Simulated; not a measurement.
# H_O (0) in a 40-atom cell of HfP2O7 (P-1), part 2 of 2

How does the lattice of HfP2O7 (P-1) respond to H_O at charge 0, and which states lie at the filling edge? The model is a cell of 40 host atoms with 1 O taken out and 1 H put in.

Plane-wave PAW DFT, PBEsol; relaxation and single points of a defect supercell.

So far: Starting point; Relaxation, PBEsol.

## 2. Relaxation, PBEsol (continued)

Level of this step: plane-wave PAW DFT, PBEsol; relaxation of all atoms of a defect supercell; PAW set soft_1.

Relaxation path:

```tsv
step	energy less that of the first step (eV)	largest force component (eV/Å)
1	0.0000	7.4416
2	-2.2979	4.0033
3	-3.6117	0.8329
4	-3.5259	1.0992
5	-3.8974	0.3212
6	-3.9219	0.2060
7	-3.9462	0.1876
8	-3.9576	0.1501
9	-3.9672	0.0819
10	-3.9714	0.0604
11	-3.9737	0.0418
12	-3.9752	0.0405
13	-3.9763	0.0470
14	-3.9771	0.0249
15	-3.9766	0.0303
16	-3.9775	0.0165
```

Relaxation steps 4, 15 were tried and not accepted.

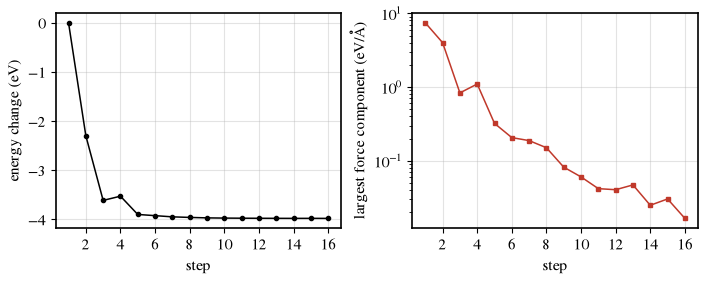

Energy and largest force along the relaxation.

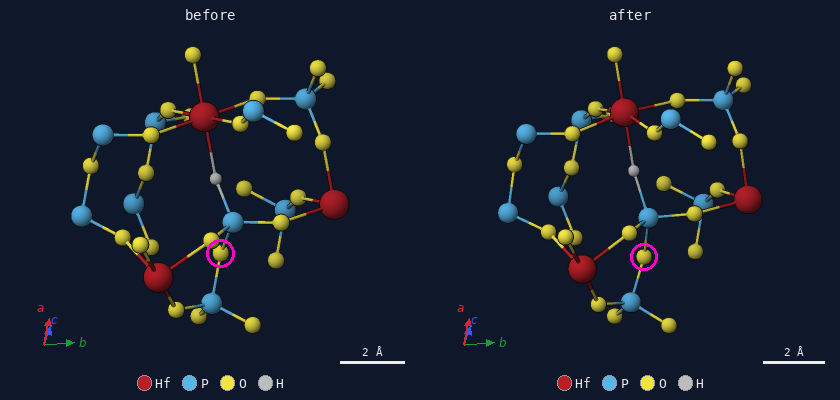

Before and after: the atoms that start within 5 Å of the centre. O29, which moves most, is ringed if it is among them.

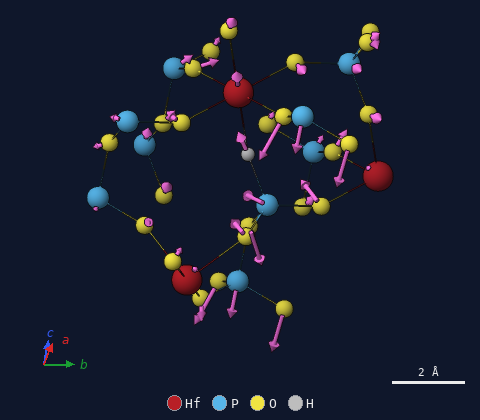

Displacements in the relaxation from the typed sites near the centre, exaggerated, the mean shift taken out; the longest in the cell stands for 0.37 Å.

The atoms that moved most (Å, from the sites as typed, ahead of the random displacement, the mean shift of all atoms taken out):

```tsv
atom	dx	dy	dz	length
O29	-0.296	-0.218	-0.052	0.372
O31	-0.022	-0.265	-0.230	0.352
O35	-0.137	-0.292	-0.138	0.351
P10	0.038	-0.247	0.228	0.338
O34	0.132	-0.095	0.217	0.271
P11	-0.105	-0.186	-0.137	0.253
O38	0.047	-0.131	0.201	0.244
H28	0.166	0.092	0.046	0.195
```

Final coordinates:

```xyz
40
Lattice="3.1613 6.8960 -0.0077 -6.9501 6.8622 0.0105 -0.6442 -0.4416 8.4385" Properties=species:S:1:pos:R:3 pbc="T T T"
Hf   -0.0443   -0.0398   -0.0487
Hf   -1.9082    6.8843    0.0591
Hf   -3.6653    3.3404    4.2153
Hf    1.3046    3.2180    4.2223
P    -5.1924    7.4907    6.4844
P    -0.1682    7.5635    6.4547
P    -1.1638    4.9569    5.8343
P    -3.1414   11.8261    5.7187
P    -1.2490    1.4919    2.6628
P    -3.1617    8.1878    2.8582
P    -4.3898    5.6529    1.8979
P     0.7505    5.8203    2.0010
O    -6.1994    7.6327    7.6214
O    -1.1624    7.7070    7.6015
O    -1.6992    4.9894    7.2593
O    -3.6836   11.8311    7.1446
O    -3.8561    6.9542    6.9789
O     1.1891    7.0631    6.9193
O     0.0372    4.0492    5.6614
O    -1.9240   10.9258    5.5295
O    -5.0231    8.7692    5.6868
O    -0.0501    8.8104    5.5983
O    -5.7995    6.4322    5.4222
O    -0.7383    6.4561    5.4327
O    -2.2545    4.6412    4.8075
O    -4.2336   11.5096    4.7127
O    -0.1502    1.8554    3.6521
H    -1.9324    8.8781    3.6639
O    -3.9742    6.7289    2.9861
O     1.4213    6.8924    3.0155
O    -4.4916    4.3402    2.6706
O     0.6160    4.5514    2.8220
O    -2.4655    2.3962    2.8402
O    -4.2797    9.2462    2.9917
O    -5.7481    6.0783    1.3693
O    -0.6061    6.3609    1.5769
O    -0.7424    1.4416    1.2239
O    -2.6403    8.2250    1.3940
O    -3.3229    5.5859    0.8045
O     1.6780    5.6601    0.8019
```

The largest force component ends at 0.0165 eV/Å, within the tolerance of 0.02 eV/Å. The energy fell by 3.98 eV, counted from the randomly displaced start.

Neighbours of H28 at the end:

```tsv
atom	distance (Å)
P10	1.624
Hf3	2.045
O38	2.466
O34	2.469
O31	2.631
O22	2.700
O20	2.770
O33	2.787
```

## 3. Single point

This run also reports how far each state near the gap is spread, and the spin density at the nuclei.

Input file q0_M1.point/input.yaml:

```yaml
crystal:
  checkpoint: "../q0_M1.relax.run"
  host: checkpoint
basis:
  ecutwfc: 420
  xc_grid: 2
hamiltonian:
  xc: pbesol
  pseudopotentials: { kind: paw, paw: { folder: soft_1 }, xc_functional: pbe }
kpoints:
  mp_grid: { grid: [1, 1, 1], shift: [0.25, 0.25, 0.25] }
magnetization:
  spin_polarized: true
  initial_magnetization: 1
  spin_locking: { lock_magnetization: hard }
scf:
  occupations: { method: fixed }
  max_iter: 80
output:
  forces: true
  eigenvalues: true
  charged_corrections:
    epsilon: [[2.91, -0.03, -0.03], [-0.03, 2.69, 0.04], [-0.03, 0.04, 2.81]]
    static_epsilon: [[8.12, -0.16, -0.07], [-0.16, 6.94, 0.38], [-0.07, 0.38, 7.38]]
    defect_position: [0.717535, 0.589139, 0.428137]
  eigenstates: { localisation: true }
  populations: true
  efg: {}
checkpoint:
  read: "../q0_M1.relax.run"
  write: "../q0_M1.point.run"
  compress: false
  write_wavefunctions: false
  write_every: 100000
```

Started as:

```
> dft run input.yaml --threads 8 --pin off --max-ram 15073MiB --backend cpu --events-out ev --progress --plain --runs-dir out
```

Numbers of over 12 decimals in the logs are rounded to 6 here.

What it wrote:

```text
[...]
crystal.checkpoint: the structure is that of <dir>, a `relax` run, at its step 16: its result, under pbesol at a charge of 0 e; 40 atoms read, 0 with a starting moment; crystal.structure_sha256 for this input is
Hf: output.efg is read without spin–orbit coupling, which moves field gradients at and beside such atoms by some per cent and up to a factor of two; PAW files take it under magnetization.noncollinear and magnetization.spin_orbit
[...]
Crystal: 40 atoms, lattice volume = 587.405 Å³
Basis set: ecut = 420 eV, 11479 PW (Γ), exchange–correlation on 108×144×120 points (8 copies of the dense FFT grid, shifted against one another)
Bands: 194, of which v1, the nominal top of the filled ones, is band 154 counted from 1 (153 counted from 0)
Symmetry: 1 space group operations
[...]
k-points: 1
[...]
Stability of the state it starts from, as read at its close in the collinear treatment: not read negative (Ritz values of 1 − χ₀K, real part plus size of imaginary part, from 0.97 to 1.1, by its mixing steps under no symmetry); [...]
Starting moments: Σ|m| = 1 μB on 40 of 40 sites; this step starts from the density that it was given
[...]
SCF iter   1: F=—  HF=-83507.454656 eV  |F-HF|=—  |Δ(HF+E_count)|=         —  Δρ=9.43e-7 (↑9.43e-7 ↓9.35e-7)  dr2=1.84e-8  dr2_m=1.36e-10  M=1.000 μB ∫|m|=1.049 μB  β_m=0.30  ethr=1.89e-11  ⟨swp⟩=3.5  Hψ=961  notcnv=0
[...]
SCF iter   2: F=-83507.454656 eV  HF=-83507.454656 eV  |F-HF|=1.01e-8  |Δ(HF+E_count)|=   4.02e-9  Δρ=6.25e-7 (↑6.25e-7 ↓6.25e-7)  dr2=9.41e-9  dr2_m=7.81e-11  M=1.000 μB ∫|m|=1.049 μB  ethr=5.99e-12  ⟨swp⟩=3.0  Hψ=744  notcnv=0
SCF 1 converged in 2 iterations: F = -83507.454656 eV  dr2 = 9.41e-9
[...]
SCF converged after 2 iterations
[...]
Magnetization: 1.0000 μB (154.0000 up, 153.0000 down)
Absolute magnetization: 1.0524 μB (∫|ρ↑−ρ↓|, with the PAW one-centre terms)
[...]
Per-site moments (μB) at R_I (Å): [(0.00133799, 0.834041), (0.00520726, 0.836851), (0.053276, 0.828397), [... 37 left out ...]
Free energy (F): -83507.454656 eV
[...]
Internal energy: -83507.454656 eV  (E = F + TS)
E sigma→0 (E₀):  -83507.454656 eV
Fermi energy:    6.384832 (↑ 6.384832, ↓ 2.863250) eV
[...]
--- Forces (eV/Å), atoms counted from 1 ---
  atom   1  Hf    -0.01016481     0.00198532    -0.00109654
  atom   2  Hf     0.01651377    -0.00143975    -0.00646997
  atom   3  Hf     0.00693441     0.00481871     0.00207424
  [... 6 atoms left out ...]
  atom  10  P      0.00436222    -0.00932541     0.00548646
  [... 9 atoms left out ...]
  atom  20  O      0.00862193    -0.00857105    -0.00423589
  [... 1 atom left out ...]
  atom  22  O     -0.00048024    -0.00019529     0.00010692
  [... 5 atoms left out ...]
  atom  28  H     -0.00391768    -0.00169051    -0.00223495
  atom  29  O      0.00206441     0.00779766     0.00013430
  [... 1 atom left out ...]
  atom  31  O      0.00051121     0.00218167    -0.00007875
  [... 1 atom left out ...]
  atom  33  O      0.00149324    -0.00295469     0.00015398
  atom  34  O     -0.00164125     0.00161877     0.00407961
  [... 3 atoms left out ...]
  atom  38  O      0.00377156     0.00089512    -0.00190628
  [... 2 atoms left out ...]
  max |Σ_I F_I| component: 4.78e-5 eV/Å
--- PAW observables at the nuclei: V_zz in 10²¹ V/m², potentials from the cell's mean, atoms counted from 1 ---
  [... 4 lines on atoms farther from the defect left out ...]
  atom   3  Hf V_zz =   +13.435021   η = 0.4751   by run symmetry: allowed
            electrostatic potential = -14173.786234 V   contact ρ = 8663435.321073 e/Å³   contact ρ_s (e/Å³): all electrons +9.429437, valence +9.415769
  [... 12 lines on atoms farther from the defect left out ...]
  atom  10  P  V_zz =    -7.816330   η = 0.7800   by run symmetry: allowed
[...]
atom  20  O  V_zz =    +9.244317   η = 0.0177   by run symmetry: allowed
[...]
atom  22  O  V_zz =    +9.347626   η = 0.1882   by run symmetry: allowed
[...]
atom  28  H  V_zz =    +0.975962   η = 0.0166   by run symmetry: allowed
[...]
atom  29  O  V_zz =   +12.539774   η = 0.4078   by run symmetry: allowed
[...]
atom  31  O  V_zz =    +9.255128   η = 0.1121   by run symmetry: allowed
[...]
atom  33  O  V_zz =    +9.266969   η = 0.0490   by run symmetry: allowed
[...]
atom  34  O  V_zz =    +8.795532   η = 0.1652   by run symmetry: allowed
[...]
atom  38  O  V_zz =    +8.825914   η = 0.1263   by run symmetry: allowed
[...]
--- Band table (eV) ---
[...]
--- Löwdin populations: 40 sites ---
  site symbol       q [e]    m [muB]
     0     Hf     24.4869     0.0037
     1     Hf     24.4854     0.0184
     2     Hf     24.5351     0.1792
  [... 6 atoms left out ...]
     9      P      3.4228     0.4308
  [... 9 atoms left out ...]
    19      O      6.6999    -0.0004
  [... 1 atom left out ...]
    21      O      6.6961     0.0000
  [... 5 atoms left out ...]
    27      H      1.1630     0.1344
    28      O      6.6982     0.0642
  [... 1 atom left out ...]
    30      O      6.6862     0.0041
  [... 1 atom left out ...]
    32      O      6.6979    -0.0010
    33      O      6.6707     0.0189
  [... 3 atoms left out ...]
    37      O      6.6738     0.0107
  [... 2 atoms left out ...]
  spilling = 0.011018 (of n_electrons = 307.000000)
```

Run time: 6.7 s. Hardware: 8 threads of AMD EPYC 7B13 (Zen 3), shared host; peak memory 1.5 GiB.

From eigenstates.tsv, first k-point; energies on the run's zero. The participation number counts the atoms that a state is spread over, of 40; bands count from 0.

```tsv
spin	band	energy (eV)	occupation	participation	largest share on	share
down	147	2.518	1.00	15.1	O33	0.12
down	148	2.600	1.00	20.0	O39	0.09
down	149	2.653	1.00	18.4	O18	0.09
down	150	2.702	1.00	16.2	O27	0.11
down	151	2.771	1.00	13.6	O26	0.18
down	152	2.863	1.00	15.8	O39	0.11
down	153	7.415	0.00	6.2	P10	0.26
down	154	8.398	0.00	11.6	Hf3	0.17
down	155	8.504	0.00	8.5	Hf3	0.29
down	156	8.572	0.00	9.0	Hf1	0.27
down	157	8.608	0.00	11.1	Hf3	0.17
up	148	2.576	1.00	17.0	O39	0.11
up	149	2.646	1.00	18.8	O18	0.08
up	150	2.693	1.00	17.1	O40	0.10
up	151	2.751	1.00	14.4	O26	0.18
up	152	2.855	1.00	14.7	O39	0.12
up	153	6.385	1.00	5.3	P10	0.29
up	154	8.305	0.00	8.6	Hf3	0.29
up	155	8.392	0.00	5.4	Hf3	0.40
up	156	8.530	0.00	8.6	Hf1	0.28
up	157	8.575	0.00	11.4	Hf2	0.17
up	158	8.644	0.00	9.1	Hf2	0.26
```

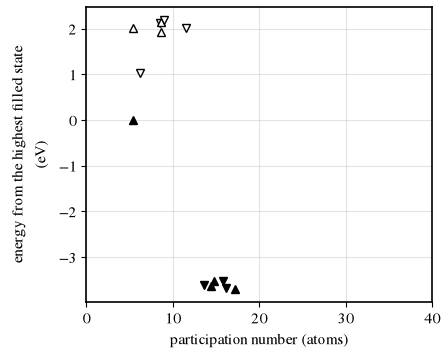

States next to the filling edge at the first k-point: energy against spread. Filled marks are occupied, open marks empty; triangles up and down are the spins.

Under PBEsol at one point at (¼, ¼, ¼), the highest filled state is spin up, spread over 5 of 40 atoms, and the lowest empty one, 1.03 eV above it, is spin down, spread over 6 of 40 atoms.

Löwdin populations of the atoms near the centre, and their excess over far atoms of the same element, which can also hold differences between inequivalent host sites (the log counts sites from 0):

```tsv
atom	distance from the centre (Å)	electrons	excess
H28	0.19	1.163	-
P10	1.44	3.423	0.543
Hf3	2.23	24.535	0.048
O34	2.31	6.671	-0.033
O38	2.36	6.674	-0.030
O31	2.72	6.686	-0.018
O22	2.85	6.696	-0.008
O29	2.86	6.698	-0.006
```

The largest moments in the atoms' spheres: H28 0.11, P10 0.09, O29 0.06, Hf3 0.05, O34 0.02, O25 0.01 μB.

Isotropic hyperfine couplings from the contact spin densities (Fermi contact term with core polarisation, no dipolar part), the largest:

```tsv
atom	isotope	distance from the centre (Å)	contact spin density (e/Å³)	A (MHz)
P10	31P	1.44	10.2	2742.4
Hf3	177Hf	2.23	9.43	253.5
H28	1H	0.19	0.372	246.1
P11	31P	4.22	0.704	188.8
O29	17O	2.86	2.06	-184.9
P7	31P	4.54	0.208	55.8
O25	17O	4.24	0.559	-50.2
P6	31P	3.65	0.0606	16.3
O34	17O	2.31	0.132	-11.9
O31	17O	2.72	0.112	-10.1
```

## 4. A series in k-mesh

Input file q0_M1.s0/input.yaml:

```yaml
crystal:
  checkpoint: "../q0_M1.relax.run"
  host: checkpoint
basis:
  ecutwfc: 420
  xc_grid: 2
hamiltonian:
  xc: pbesol
  pseudopotentials: { kind: paw, paw: { folder: soft_1 }, xc_functional: pbe }
kpoints:
  mp_grid: { grid: [1, 1, 1] }
magnetization:
  spin_polarized: true
  initial_magnetization: 1
  spin_locking: { lock_magnetization: hard }
scf:
  occupations: { method: fermi_dirac, width: 0.01 }
  max_iter: 80
output:
  forces: true
  eigenvalues: true
  charged_corrections:
    epsilon: [[2.91, -0.03, -0.03], [-0.03, 2.69, 0.04], [-0.03, 0.04, 2.81]]
    static_epsilon: [[8.12, -0.16, -0.07], [-0.16, 6.94, 0.38], [-0.07, 0.38, 7.38]]
    defect_position: [0.717535, 0.589139, 0.428137]
checkpoint:
  read: "../q0_M1.relax.run"
  write: "../q0_M1.s0.run"
  compress: false
  write_wavefunctions: false
  write_every: 100000
```

Single points on the same structure, on AMD EPYC 7B13 (Zen 3), shared host:

```tsv
setting	threads	energy less the last (eV)	largest force (eV/Å)	SCF cycles	time	peak memory (GiB)
1x1x1 Gamma	8	0.3294	0.115	9	4.5 s	1.1
1x1x1 zone corner	8	-0.0602	0.121	8	4.5 s	1.4
2x2x2 Gamma	8	0.0028	0.037	7	20 s	4.2
2x2x2 shifted	8	-0.0035	0.040	7	22 s	4.2
3x3x3 Gamma	8	0.0000	0.037	7	69 s	5.4
```

## 5. What came out

```
charge                                                                 : 0
total moment                                                           : 1.00 μB, locked in the input
energy gained in the first finished relaxation of this state as set up : 3.98 eV, from the randomly displaced start
largest displacement from the ideal sites                              : 0.37 Å
neighbours of H28                                                      : P 1.62, Hf 2.04, O 2.47, O 2.47, O 2.63, O 2.70 Å
move of H28 off its site                                               : 0.20 Å
highest filled state at the first k-point                              : spin up, spread over 5 of 40 atoms
lowest empty state at the first k-point                                : 1.03 eV above it, spin down, spread over 6 of 40 atoms
largest contact hyperfine coupling                                     : 2742 MHz (31P, P10)
```

At charge 0 the cell relaxes by 3.98 eV from its start (a figure that depends in part on that start) in its first finished relaxation; after the last one (PBEsol) atoms stand up to 0.37 Å from the ideal sites; at the first k-point the highest filled state is spread over 5 of 40 atoms and the lowest empty one lies 1.03 eV above it. The energy fell by 3.977 eV from the randomly displaced start; against the sites as typed, O29 ends farthest off, by 0.37 Å, once the mean shift is taken out. Atoms in the farther half of the cell moved by 0.10 Å (median): the host may distort by itself, the coarse k-points may move its atoms, or the cell is too small for the defect's strain, so these moves and energies may not be those of an isolated defect. What this leaves open: one k-point off the zone centre stands for the whole zone; the images are only 7.6 Å apart; PBEsol makes the gap too small and tends to spread out bound carriers; spin–orbit coupling, which can matter with heavy atoms, is left out.

[Logs are printed without paths, hosts, clocks, repeated set-up lines and the standing remarks that a program may print on its own settings, such as how far it seeks lower states.]

[Hosts, paths, dates, database ids (printed as entryN), source tags and the programs' standing remarks are cut or masked in the printed files.]

[A defect's name tells the site on which it was built; relaxed atoms can leave that site.]

[For some hosts the program warned that the k-mesh of the response run may be too coarse for force constants and the static dielectric constant; such warnings are not shown here.]
